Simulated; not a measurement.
# The crystal structure of KBr

KBr (space group Pm3̄m, No. 221); a = 3.830 Å. Cell and atoms were relaxed with LDA.

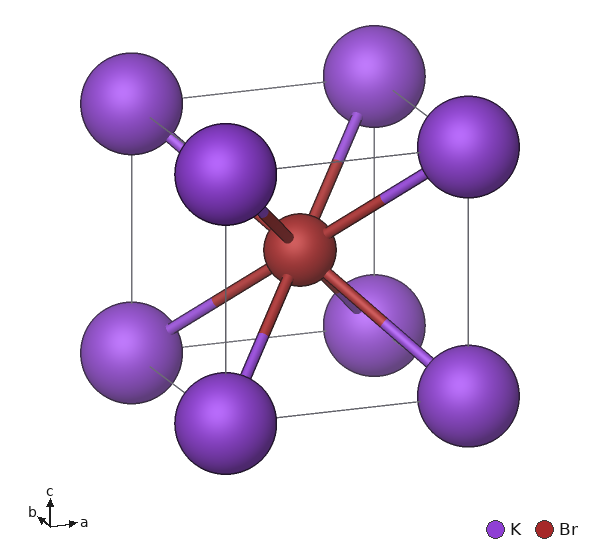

The picture shows more atoms than one cell owns: a corner is shared by eight cells, an edge by four and a face by two. That gives:

| element | place | drawn | share of each | atoms |
| --- | --- | --- | --- | --- |
| K | at a corner | 8 | 1/8 | 1 |
| Br | inside | 1 | 1 | 1 |

So the cell holds 1 K and 1 Br, which is one formula unit of KBr.

Its volume is 56.19 Å³ and the atoms in it weigh 119.00 u, so the density is 119.00 × 1.6605 / 56.19 = 3.52 g/cm³.

This is not the usual form of KBr, which has the space group Fm3̄m.

Measured cost: 1.9 s on 4 threads of Arm Neoverse V2, shared host (cell relaxation, LDA, KBr, 2 atoms, k-mesh 6×6×6, cutoff 420 eV).
